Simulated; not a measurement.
# Br_P in BP (F-43m), charge 0

How does the lattice of BP (F-43m) respond to Br_P at charge 0, and which states lie at the filling edge? The model is a cell of 54 host atoms with 1 P taken out and 1 Br put in.

Method: plane-wave PAW DFT, r2SCAN; relaxation and single points of a defect supercell.

### Step 1. Set-up

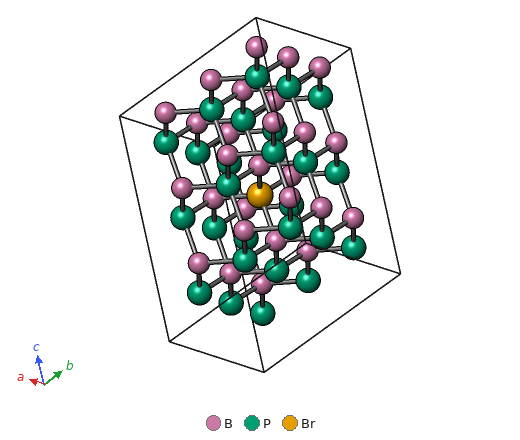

The starting structure, seen slightly off an axis (boron pink, phosphorus teal, bromine orange).

The cell holds 54 atoms: 27 B, 26 P and 1 Br. Cell: a = 9.623 Å, b = 9.623 Å, c = 9.623 Å, α = 60.0°, β = 60.0°, γ = 60.0°. It derives from BP (space group F-43m). Nearest the centre at fractional (0.250, 0.583, 0.583): Br10 at 0.00 Å, B35 at 1.96 Å, B29 at 1.96 Å, B17 at 1.96 Å, B33 at 1.96 Å, P28 at 3.21 Å, P14 at 3.21 Å, P6 at 3.21 Å.

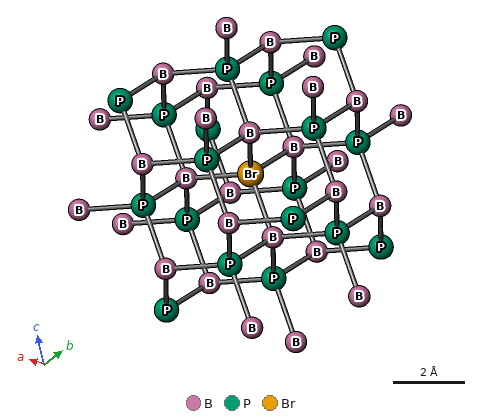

The atoms within 5 Å of the centre.

Screening for the image-charge correction: ε∞ = 9.31, ε0 = 9.42, computed on the host (DFPT, PBEsol, on the r2SCAN cell), and a cell off the functional's own equilibrium shifts the ionic part.

The cell's shortest repeat is 9.6 Å.

Spin is on, and the cell's moment is fixed at 2 μB.

### Step 2. Relaxing the atoms, r2SCAN

Each atom starts 0.05 Å or so off its site in a random direction: a symmetric start keeps its symmetry, and would miss off-centre moves and Jahn–Teller distortions. Forces are taken on a 2×2×2 shifted mesh. The moment is locked at 2 μB to get this spin state; other moments, where tried, are runs of their own.

File q0_M2.relax/input.yaml:

```yaml
crystal:
  lattice:
    - [0.0, 6.80455623, 6.80455623]
    - [6.80455623, 0.0, 6.80455623]
    - [6.80455623, 6.80455623, 0.0]
  atoms:
    - { symbol: B, position: [0.0, 0.0, 0.0] }
    - { symbol: P, position: [0.25, 0.25, 0.25] }
    - { symbol: B, position: [0.0, 0.0, 0.33333333] }
    - { symbol: P, position: [0.25, 0.25, 0.58333333] }
    - { symbol: B, position: [0.0, 0.0, 0.66666667] }
    - { symbol: P, position: [0.25, 0.25, 0.91666667] }
    - { symbol: B, position: [0.0, 0.33333333, 0.0] }
    - { symbol: P, position: [0.25, 0.58333333, 0.25] }
    - { symbol: B, position: [0.0, 0.33333333, 0.33333333] }
    - { symbol: Br, position: [0.25, 0.58333333, 0.58333333] }
    - { symbol: B, position: [0.0, 0.33333333, 0.66666667] }
    - { symbol: P, position: [0.25, 0.58333333, 0.91666667] }
    - { symbol: B, position: [0.0, 0.66666667, 0.0] }
    - { symbol: P, position: [0.25, 0.91666667, 0.25] }
    - { symbol: B, position: [0.0, 0.66666667, 0.33333333] }
    - { symbol: P, position: [0.25, 0.91666667, 0.58333333] }
    - { symbol: B, position: [0.0, 0.66666667, 0.66666667] }
    - { symbol: P, position: [0.25, 0.91666667, 0.91666667] }
    - { symbol: B, position: [0.33333333, 0.0, 0.0] }
    - { symbol: P, position: [0.58333333, 0.25, 0.25] }
    - { symbol: B, position: [0.33333333, 0.0, 0.33333333] }
    - { symbol: P, position: [0.58333333, 0.25, 0.58333333] }
    - { symbol: B, position: [0.33333333, 0.0, 0.66666667] }
    - { symbol: P, position: [0.58333333, 0.25, 0.91666667] }
    - { symbol: B, position: [0.33333333, 0.33333333, 0.0] }
    - { symbol: P, position: [0.58333333, 0.58333333, 0.25] }
    - { symbol: B, position: [0.33333333, 0.33333333, 0.33333333] }
    - { symbol: P, position: [0.58333333, 0.58333333, 0.58333333] }
    - { symbol: B, position: [0.33333333, 0.33333333, 0.66666667] }
    - { symbol: P, position: [0.58333333, 0.58333333, 0.91666667] }
    - { symbol: B, position: [0.33333333, 0.66666667, 0.0] }
    - { symbol: P, position: [0.58333333, 0.91666667, 0.25] }
    - { symbol: B, position: [0.33333333, 0.66666667, 0.33333333] }
    - { symbol: P, position: [0.58333333, 0.91666667, 0.58333333] }
    - { symbol: B, position: [0.33333333, 0.66666667, 0.66666667] }
    - { symbol: P, position: [0.58333333, 0.91666667, 0.91666667] }
    - { symbol: B, position: [0.66666667, 0.0, 0.0] }
    - { symbol: P, position: [0.91666667, 0.25, 0.25] }
    - { symbol: B, position: [0.66666667, 0.0, 0.33333333] }
    - { symbol: P, position: [0.91666667, 0.25, 0.58333333] }
    - { symbol: B, position: [0.66666667, 0.0, 0.66666667] }
    - { symbol: P, position: [0.91666667, 0.25, 0.91666667] }
    - { symbol: B, position: [0.66666667, 0.33333333, 0.0] }
    - { symbol: P, position: [0.91666667, 0.58333333, 0.25] }
    - { symbol: B, position: [0.66666667, 0.33333333, 0.33333333] }
    - { symbol: P, position: [0.91666667, 0.58333333, 0.58333333] }
    - { symbol: B, position: [0.66666667, 0.33333333, 0.66666667] }
    - { symbol: P, position: [0.91666667, 0.58333333, 0.91666667] }
    - { symbol: B, position: [0.66666667, 0.66666667, 0.0] }
    - { symbol: P, position: [0.91666667, 0.91666667, 0.25] }
    - { symbol: B, position: [0.66666667, 0.66666667, 0.33333333] }
    - { symbol: P, position: [0.91666667, 0.91666667, 0.58333333] }
    - { symbol: B, position: [0.66666667, 0.66666667, 0.66666667] }
    - { symbol: P, position: [0.91666667, 0.91666667, 0.91666667] }
  host:
    repeats: [3, 3, 3]
    atoms:
      - { symbol: B, position: [0.0, 0.0, 0.0] }
      - { symbol: P, position: [0.75, 0.75, 0.75] }
basis:
  ecutwfc: 500
  xc_grid: 2
hamiltonian:
  xc: r2scan
  pseudopotentials: { kind: paw, paw: { folder: soft_1 } }
kpoints:
  mp_grid: { grid: [2, 2, 2], shift: [0.5, 0.5, 0.5] }
magnetization:
  spin_polarized: true
  initial_magnetization: 2
  spin_locking: { lock_magnetization: hard }
scf:
  occupations: { method: fixed }
  max_iter: 100
output:
  forces: true
  charged_corrections:
    epsilon: 9.31
    static_epsilon: 9.42
    defect_position: [0.25, 0.583333, 0.583333]
relax:
  f_tol: 0.02
  max_steps: 80
  random_displacement: { amplitude: 0.05, seed: 2653 }
checkpoint:
  write: "../q0_M2.relax.run"
  compress: false
  write_wavefunctions: true
  write_every: 100000
```

On the command line:

```sh
> dft run input.yaml --threads 4 --pin off --max-ram 7536MiB --backend cpu --events-out ev --progress --plain --runs-dir out
```

Numbers of over 12 decimals in the logs are rounded to 6 here.

Log:

```text
[... repeated set-up lines and file paths are left out, and long positions are rounded to six places ...]
Warning: This run holds its total moment fixed (magnetization.spin_locking.lock_magnetization: hard) and mixes its density by anderson or broyden (scf.mixing.algorithm, typed or taken by auto). [...]
Engine: dft, aarch64-unknown-linux-gnu
Pseudopotentials: kind: paw
Pseudopotential: B, paw, valence charge 3, recommended cutoff 500 eV (meta_gga), soft_1/B.paw
Pseudopotential: P, paw, valence charge 5, recommended cutoff 500 eV (meta_gga), soft_1/P.paw
Pseudopotential: Br, paw, valence charge 7, recommended cutoff 500 eV (meta_gga), soft_1/Br.paw
Functional definition: r2SCAN
  parameter k0 = 0.174
  parameter k1 = 0.065
  parameter a1 = 4.9479
  exchange = r2scan_x(k0 = k0, k1 = k1, a1 = a1)
  correlation = r2scan_c
Crystal: 54 atoms, lattice volume = 630.129 Å³
Basis set: ecut = 500 eV, 16049 PW (Γ), exchange–correlation on 144×144×144 points (8 copies of the dense FFT grid, shifted against one another)
Bands: 164, of which v1, the nominal top of the filled ones, is band 109 counted from 1 (108 counted from 0)
Symmetry: 1 space group operations
k-points: 4 of 8 (time reversal used)
Non-local potential: B, projectors of the file, l = 0: 2, l = 1: 2, l = 2: 1
Non-local potential: P, projectors of the file, l = 0: 2, l = 1: 2, l = 2: 1
Non-local potential: Br, projectors of the file, l = 0: 2, l = 1: 2, l = 2: 2
PAW form: soft (Blöchl's): semilocal exchange-correlation on the pseudo side does not see the compensation charge
PAW frozen core: B, regenerated for the run's functional (the file was generated under x = pbe(κ = 0.804, μ = 0.219515), c = pbe(β = 0.066725))
PAW frozen core: P, regenerated for the run's functional (the file was generated under x = pbe(κ = 0.804, μ = 0.219515), c = pbe(β = 0.066725))
PAW frozen core: Br, regenerated for the run's functional (the file was generated under x = pbe(κ = 0.804, μ = 0.219515), c = pbe(β = 0.066725))
PAW one-centre angular grid: B, 302 points (default); XC on 223 of its mesh's 2233 points in the sphere
PAW one-centre angular grid: P, 302 points (default); XC on 160 Gauss nodes
PAW one-centre angular grid: Br, 302 points (default); XC on 160 Gauss nodes
Initial density: superposition of atomic densities (chi_scale 0.1, normalization cell, long waves kept (reshape's long-wave potential 0.28 eV rms))
Starting moments: Σ|m| = 2 μB on 54 of 54 sites
Initial wavefunctions: pseudopotential atomic-orbital guess
Functional: x = r2scan, c = r2scan; τ floored in thin density (d = 2e-4 eV/Å³)
SCF iter   1: F=—  HF=-26792.544087 eV  |F-HF|=—  |Δ(HF+E_count)|=         —  Δρ=4.49e-2 (↑4.41e-2 ↓4.49e-2)  dr2=7.88e1  dr2_τ=1.48e0  dr2_m=4.53e-3  M=2.000 μB ∫|m|=2.000 μB  β_m=1.20  ethr=3.10e-3  ⟨swp⟩=5.8  Hψ=4668  notcnv=0  defer=406
preconditioner: auto → Resta (q_TF=auto, 2.286 Å⁻¹)  ε∞=4.5  [insulator: Δε(μ)=0.038 eV  Ē_g=11.689 eV  n_scr=136 (ndim 8)  ℏωp=21.8 eV  f_vac=0.000  ε∞_Penn≈4.5]
spin=Collinear: Resta preconditioning applied to the charge; magnetization (m = ρ↑ − ρ↓) channel mixes plain (no charge-response kernel on spin).
SCF iter   2: F=—  HF=-26781.154402 eV  |F-HF|=—  |Δ(HF+E_count)|=    1.14e1  Δρ=3.04e-2 (↑3.01e-2 ↓3.04e-2)  dr2=3.15e1  dr2_τ=5.28e-2  dr2_m=6.24e-3  M=2.000 μB ∫|m|=2.004 μB  β_m=1.20  ethr=3.10e-3  ⟨swp⟩=3.4  Hψ=2349  notcnv=0  defer=407  κ⁻¹=1.0e0(r=1)
SCF iter   3: F=—  HF=-26775.489538 eV  |F-HF|=—  |Δ(HF+E_count)|=    5.66e0  Δρ=1.16e-2 (↑1.16e-2 ↓1.15e-2)  dr2=3.20e0  dr2_τ=1.58e-2  dr2_m=6.63e-3  M=2.000 μB ∫|m|=2.052 μB  β_m=1.20  ethr=3.10e-3  ⟨swp⟩=4.9  Hψ=2748  notcnv=0  defer=417  κ⁻¹=4.0e-2(r=2)
SCF iter   4: F=—  HF=-26775.328571 eV  |F-HF|=—  |Δ(HF+E_count)|=   1.61e-1  Δρ=6.58e-3 (↑6.58e-3 ↓6.57e-3)  dr2=1.22e0  dr2_τ=4.92e-3  dr2_m=4.61e-4  M=2.000 μB ∫|m|=2.055 μB  β_m=1.20  ethr=1.47e-3  ⟨swp⟩=2.9  Hψ=1803  notcnv=0  defer=423  κ⁻¹=7.5e-3(r=3)
SCF iter   5: F=—  HF=-26775.268147 eV  |F-HF|=—  |Δ(HF+E_count)|=   6.04e-2  Δρ=1.79e-3 (↑1.79e-3 ↓1.53e-3)  dr2=1.54e-1  dr2_τ=1.11e-3  dr2_m=3.68e-3  M=2.000 μB ∫|m|=2.065 μB  β_m=1.20  ethr=5.60e-4  ⟨swp⟩=4.0  Hψ=1919  notcnv=0  defer=423  κ⁻¹=4.1e-4(r=4)
SCF iter   6: F=—  HF=-26775.262813 eV  |F-HF|=—  |Δ(HF+E_count)|=   5.33e-3  Δρ=1.13e-3 (↑1.13e-3 ↓1.09e-3)  dr2=3.07e-2  dr2_τ=1.71e-4  dr2_m=1.18e-4  M=2.000 μB ∫|m|=2.057 μB  β_m=1.20  ethr=7.05e-5  ⟨swp⟩=4.0  Hψ=2077  notcnv=0  defer=424  κ⁻¹=3.2e-4(r=5)
SCF iter   7: F=—  HF=-26775.266271 eV  |F-HF|=—  |Δ(HF+E_count)|=   3.46e-3  Δρ=4.30e-4 (↑4.26e-4 ↓4.30e-4)  dr2=2.30e-3  dr2_τ=6.73e-5  dr2_m=1.29e-4  M=2.000 μB ∫|m|=2.048 μB  β_m=1.20  ethr=1.41e-5  ⟨swp⟩=3.5  Hψ=1840  notcnv=0  defer=424  κ⁻¹=5.7e-5(r=6)
SCF iter   8: F=—  HF=-26775.267601 eV  |F-HF|=—  |Δ(HF+E_count)|=   1.33e-3  Δρ=2.73e-4 (↑2.73e-4 ↓2.61e-4)  dr2=8.62e-4  dr2_τ=2.40e-5  dr2_m=1.41e-5  M=2.000 μB ∫|m|=2.050 μB  β_m=1.20  ethr=1.05e-6  ⟨swp⟩=2.2  Hψ=2157  notcnv=0  defer=424  κ⁻¹=8.0e-6(r=7)
SCF iter   9: F=—  HF=-26775.268092 eV  |F-HF|=—  |Δ(HF+E_count)|=   4.91e-4  Δρ=1.19e-4 (↑1.11e-4 ↓1.19e-4)  dr2=1.82e-4  dr2_τ=3.45e-6  dr2_m=2.63e-6  M=2.000 μB ∫|m|=2.052 μB  β_m=1.20  ethr=3.95e-7  ⟨swp⟩=2.5  Hψ=1865  notcnv=0  defer=424  κ⁻¹=2.2e-6(r=8)
SCF iter  10: F=—  HF=-26775.268210 eV  |F-HF|=—  |Δ(HF+E_count)|=   1.18e-4  Δρ=2.24e-5 (↑2.24e-5 ↓2.19e-5)  dr2=6.57e-6  dr2_τ=1.94e-7  dr2_m=9.73e-7  M=2.000 μB ∫|m|=2.052 μB  β_m=1.20  ethr=8.35e-8  ⟨swp⟩=2.5  Hψ=1810  notcnv=0  defer=424  κ⁻¹=6.6e-7(r=8)
SCF iter  11: F=—  HF=-26775.268216 eV  |F-HF|=—  |Δ(HF+E_count)|=   5.07e-6  Δρ=1.13e-5 (↑1.13e-5 ↓1.01e-5)  dr2=2.73e-6  dr2_τ=7.44e-8  dr2_m=7.21e-8  M=2.000 μB ∫|m|=2.051 μB  β_m=1.20  ethr=3.01e-9  ⟨swp⟩=4.9  Hψ=3857  notcnv=0  κ⁻¹=8.3e-7(r=8)
SCF iter  12: F=-26775.268214 eV  HF=-26775.268215 eV  |F-HF|=4.55e-7  |Δ(HF+E_count)|=   7.60e-7  Δρ=4.74e-6 (↑4.64e-6 ↓4.74e-6)  dr2=4.50e-7  dr2_τ=2.12e-8  dr2_m=1.68e-8  M=2.000 μB ∫|m|=2.051 μB  ethr=1.25e-9  ⟨swp⟩=3.9  Hψ=3099  notcnv=0
SCF 1 converged in 12 iterations: F = -26775.268214 eV  dr2 = 4.50e-7
  greatest PAW one-centre occupation: 0.949 electrons in one spin orbital (limit 2), on the Br atom at site 9 (counted from 0), in its partial waves of l = 0
relax step   1: F+E_penalty+E_count = -26775.26821433 eV  Δ(F+E_penalty+E_count) = +0.000e0 eV  max|allowed force component| = 3.113e0 eV/Å  Δτ_max = 0.0000 Å  (12 SCF iters, dr2 threshold 1.00e-5 eV, accepted)
[... the SCF cycles and remarks between the steps are left out from here to the last step ...]
[...]
SCF iter   1: F=—  HF=-26778.253887 eV  |F-HF|=—  |Δ(HF+E_count)|=         —  Δρ=1.32e-4 (↑1.32e-4 ↓1.32e-4)  dr2=4.88e-4  dr2_τ=7.51e-5  dr2_m=2.68e-5  M=2.000 μB ∫|m|=2.119 μB  β_m=1.20  ethr=2.51e-6  ⟨swp⟩=5.0  Hψ=2622  notcnv=0  defer=423
SCF iter   2: F=—  HF=-26778.254053 eV  |F-HF|=—  |Δ(HF+E_count)|=   1.66e-4  Δρ=8.35e-5 (↑8.35e-5 ↓7.73e-5)  dr2=2.25e-4  dr2_τ=3.35e-7  dr2_m=7.33e-7  M=2.000 μB ∫|m|=2.119 μB  β_m=1.20  ethr=2.24e-7  ⟨swp⟩=2.1  Hψ=2255  notcnv=0  defer=423  κ⁻¹=1.0e0(r=1)
SCF iter   3: F=—  HF=-26778.254010 eV  |F-HF|=—  |Δ(HF+E_count)|=   4.27e-5  Δρ=4.34e-5 (↑4.02e-5 ↓4.34e-5)  dr2=4.78e-5  dr2_τ=1.11e-7  dr2_m=4.28e-7  M=2.000 μB ∫|m|=2.119 μB  β_m=1.20  ethr=1.03e-7  ⟨swp⟩=2.0  Hψ=1478  notcnv=0  defer=416  κ⁻¹=2.1e-1(r=2)
SCF iter   4: F=—  HF=-26778.253792 eV  |F-HF|=—  |Δ(HF+E_count)|=   2.19e-4  Δρ=1.61e-5 (↑1.57e-5 ↓1.61e-5)  dr2=5.89e-6  dr2_τ=2.97e-8  dr2_m=1.07e-7  M=2.000 μB ∫|m|=2.119 μB  β_m=1.20  ethr=2.19e-8  ⟨swp⟩=2.5  Hψ=1715  notcnv=0  defer=410  κ⁻¹=1.3e-2(r=3)
SCF iter   5: F=—  HF=-26778.253792 eV  |F-HF|=—  |Δ(HF+E_count)|=   1.13e-7  Δρ=8.34e-6 (↑7.72e-6 ↓8.34e-6)  dr2=1.16e-6  dr2_τ=6.53e-9  dr2_m=2.74e-8  M=2.000 μB ∫|m|=2.119 μB  β_m=1.20  ethr=2.70e-9  ⟨swp⟩=2.5  Hψ=1811  notcnv=0  defer=410  κ⁻¹=4.3e-3(r=4)
SCF iter   6: F=—  HF=-26778.253792 eV  |F-HF|=—  |Δ(HF+E_count)|=   3.46e-7  Δρ=4.03e-6 (↑3.41e-6 ↓4.03e-6)  dr2=2.33e-7  dr2_τ=1.32e-9  dr2_m=1.13e-8  M=2.000 μB ∫|m|=2.119 μB  β_m=1.20  ethr=5.32e-10  ⟨swp⟩=2.5  Hψ=1798  notcnv=0  defer=410  κ⁻¹=6.8e-4(r=5)
SCF iter   7: F=—  HF=-26778.253792 eV  |F-HF|=—  |Δ(HF+E_count)|=   1.32e-7  Δρ=2.05e-6 (↑2.05e-6 ↓1.89e-6)  dr2=7.81e-8  dr2_τ=3.16e-10  dr2_m=6.65e-10  M=2.000 μB ∫|m|=2.119 μB  β_m=1.20  ethr=4.59e-11  ⟨swp⟩=4.9  Hψ=3873  notcnv=0  κ⁻¹=1.1e-4(r=6)
SCF iter   8: F=—  HF=-26778.253792 eV  |F-HF|=—  |Δ(HF+E_count)|=   3.10e-8  Δρ=7.30e-7 (↑7.30e-7 ↓5.72e-7)  dr2=7.42e-9  dr2_τ=1.02e-10  dr2_m=5.58e-10  M=2.000 μB ∫|m|=2.119 μB  β_m=1.20  ethr=3.58e-11  ⟨swp⟩=4.0  Hψ=3228  notcnv=0  κ⁻¹=2.2e-5(r=7)
SCF iter   9: F=-26778.253792 eV  HF=-26778.253792 eV  |F-HF|=2.73e-10  |Δ(HF+E_count)|=   5.32e-9  Δρ=3.58e-7 (↑3.58e-7 ↓3.31e-7)  dr2=2.79e-9  dr2_τ=1.67e-11  dr2_m=3.21e-11  M=2.000 μB ∫|m|=2.119 μB  ethr=3.40e-12  ⟨swp⟩=3.5  Hψ=2738  notcnv=0
SCF 8 converged in 9 iterations: F = -26778.253792 eV  dr2 = 2.79e-9
relax step   8: F+E_penalty+E_count = -26778.25379227 eV  Δ(F+E_penalty+E_count) = -2.134e-4 eV  max|allowed force component| = 5.193e-3 eV/Å  Δτ_max = 0.0074 Å  (9 SCF iters, accepted)
NSCF: frozen V_eff on 4 k-points
the band table was solved once a step of the walk had ended and its energy, with any forces and stress, was formed, with the checks that follow a solve (8026 applications of the Hamiltonian). They found nothing against the state; [...]
iter 1 solved again at ethr=1.28e-12 eV; its pass at ethr=3.10e-3 eV (dr2=2.79e-9 eV) is discarded
SCF iter   1: F=—  HF=-26778.253792 eV  |F-HF|=—  |Δ(HF+E_count)|=         —  Δρ=3.58e-7 (↑3.58e-7 ↓3.31e-7)  dr2=2.79e-9  dr2_τ=1.67e-11  dr2_m=3.23e-11  M=2.000 μB ∫|m|=2.119 μB  β_m=1.20  ethr=1.28e-12  ⟨swp⟩=2.5  Hψ=4528  notcnv=0
SCF iter   2: F=-26778.253792 eV  HF=-26778.253792 eV  |F-HF|=2.91e-10  |Δ(HF+E_count)|=  3.82e-10  Δρ=2.59e-7 (↑2.59e-7 ↓2.53e-7)  dr2=1.53e-9  dr2_τ=7.99e-12  dr2_m=1.72e-12  M=2.000 μB ∫|m|=2.119 μB  ethr=1.28e-12  ⟨swp⟩=2.0  Hψ=2116  notcnv=0
SCF 9 converged in 2 iterations: F = -26778.253792 eV  dr2 = 1.53e-9
NSCF: frozen V_eff on 4 k-points
the band table was solved once a step of the walk had ended and its energy, with any forces and stress, was formed, with the checks that follow a solve (4886 applications of the Hamiltonian). They found nothing against the state; [...]
SCF converged after 2 iterations
Stability not checked: this state was not tested for a lower state beside it, because the mixer in use, unlike msr1, does not test its closes by its own steps (another_mixer; see scf.mixing.algorithm and scf.lower_state_search)
Magnetization: 2.0000 μB (110.0000 up, 108.0000 down)
Absolute magnetization: 2.1244 μB (∫|ρ↑−ρ↓|, with the PAW one-centre terms)
Spin contamination: 0.0107 ħ² per cell (⟨S²⟩ above its minimum at these occupations)
Per-site moments (μB) at R_I (Å): [(0.00390216, 0.808747), (0.00221381, 0.810232), (0.00964759, 0.809488), [... 51 left out ...]
Free energy (F): -26778.253792 eV
Harris-Foulkes:  -26778.253792 eV  (|F-HF|=2.91e-10)
Internal energy: -26778.253792 eV  (E = F + TS)
E sigma→0 (E₀):  -26778.253792 eV
Fermi energy:    10.625044 (↑ 10.719760, ↓ 8.974200) eV
--- Per-component energies (eV) ---
  E_band       = 520.545829
  E_kinetic    = 3332.450253
  E_local      = -1710.511711  (includes V_loc(G=0)·N_el)
  E_nonlocal   = 1073.749020
  E_hartree    = 481.819659
  E_xc         = -2859.331969
  E_vxc        = -3001.277255  (∫ρ·V_xc dr)
  E_paw        = -19203.355472  (= ΣΔE_a)
  E_vpaw       = -273.855055  (= ΣTr[D̂ρ^β])
  E_aug_tail   = 0.000007  (compensation charges beyond the density's cutoff)
  E_vtau       = 136.351196  (kinetic-family band-sum trace: ∫τ·v_τ [+ j·A + Jᵃ·Aᵃ] dr)
  E_ewald      = -7890.055546
  E_core_change = -3.018032  (= ΣΔE_core)
  E_smearing   = -0.000000  (= −TS)
  E_closure    = 0.000000  (closes the sum)
  Σ components = -26778.253792   (vs F -26778.253792, Δ=0.00e0)
--- Forces (eV/Å), atoms counted from 1 ---
  atom   1  B     -0.00127202    -0.00039316    -0.00023564
  atom   2  P      0.00080683     0.00167818     0.00152775
  [... 5 atoms left out ...]
  atom   8  P      0.00031707     0.00034359    -0.00120035
  [... 1 atom left out ...]
  atom  10  Br     0.00287442     0.00283337     0.00029438
  [... 3 atoms left out ...]
  atom  14  P     -0.00094958    -0.00002466    -0.00047603
  [... 1 atom left out ...]
  atom  16  P     -0.00009000     0.00379641    -0.00295350
  atom  17  B      0.00100480    -0.00186971    -0.00103303
  [... 4 atoms left out ...]
  atom  22  P      0.00161869     0.00045328    -0.00077366
  [... 3 atoms left out ...]
  atom  26  P     -0.00004989    -0.00096426    -0.00049352
  [... 2 atoms left out ...]
  atom  29  B     -0.00158814     0.00099708    -0.00068282
  [... 3 atoms left out ...]
  atom  33  B      0.00039451     0.00035986     0.00316841
  [... 1 atom left out ...]
  atom  35  B     -0.00262829    -0.00245145     0.00375889
  [... 19 atoms left out ...]
  max |Σ_I F_I| component: 2.02e-3 eV/Å
--- Band table (eV; the first three rows and the last of 8) ---
  k-point 0 ↑: bands = ["-9.4323", "-6.7338", "-5.7982", "-5.2637", [... 156 left out ...] "15.8248", "15.8249", "16.6458", "16.6459"]
  k-point 1 ↑: bands = ["-9.4287", "-6.4727", "-6.1108", "-5.7781", [... 156 left out ...] "15.6751", "15.7748", "15.8714", "15.9171"]
  [... further k-points left out ...]
--- Relaxed structure (8 steps of the walk, 8 accepted, 0 SCFs on fresh bases) ---
  F+E_penalty+E_count = -26778.25379227 eV   max|allowed force component| = 5.193e-3 eV/Å
  atoms:
    - { symbol: B, position: [-0.000428, -0.000348, 0.000394] }
    - { symbol: P, position: [0.249845, 0.249489, 0.250232] }
    [... 5 atoms left out ...]
    - { symbol: P, position: [0.249656, 0.582817, 0.246851] }
    [... 1 atom left out ...]
    - { symbol: Br, position: [0.242018, 0.575175, 0.575854] }
    [... 3 atoms left out ...]
    - { symbol: P, position: [0.249301, 0.919107, 0.248481] }
    [... 1 atom left out ...]
    - { symbol: P, position: [0.250130, 0.917774, 0.584006] }
    - { symbol: B, position: [-0.030979, 0.676297, 0.677046] }
    [... 4 atoms left out ...]
    - { symbol: P, position: [0.585942, 0.247753, 0.583186] }
    [... 3 atoms left out ...]
    - { symbol: P, position: [0.585947, 0.582461, 0.248481] }
    [... 2 atoms left out ...]
    - { symbol: B, position: [0.343139, 0.302171, 0.677049] }
    [... 3 atoms left out ...]
    - { symbol: B, position: [0.343143, 0.676303, 0.302886] }
    [... 1 atom left out ...]
    - { symbol: B, position: [0.348567, 0.681728, 0.682517] }
    [... 19 atoms left out ...]
```

Wall time 9.1 min (4 threads of Arm Neoverse V1, shared host); peak memory 3.6 GiB; 36 min of CPU time.

(Part 1 of 2 ends here.)

[Logs are printed without paths, hosts, clocks, repeated set-up lines and the standing remarks that a program may print on its own settings, such as how far it seeks lower states.]

[Hosts, paths, dates, database ids (printed as entryN), source tags and the programs' standing remarks are cut or masked in the printed files.]

[A defect's name tells the site on which it was built; relaxed atoms can leave that site.]

[For some hosts the program warned that the k-mesh of the response run may be too coarse for force constants and the static dielectric constant; such warnings are not shown here.]
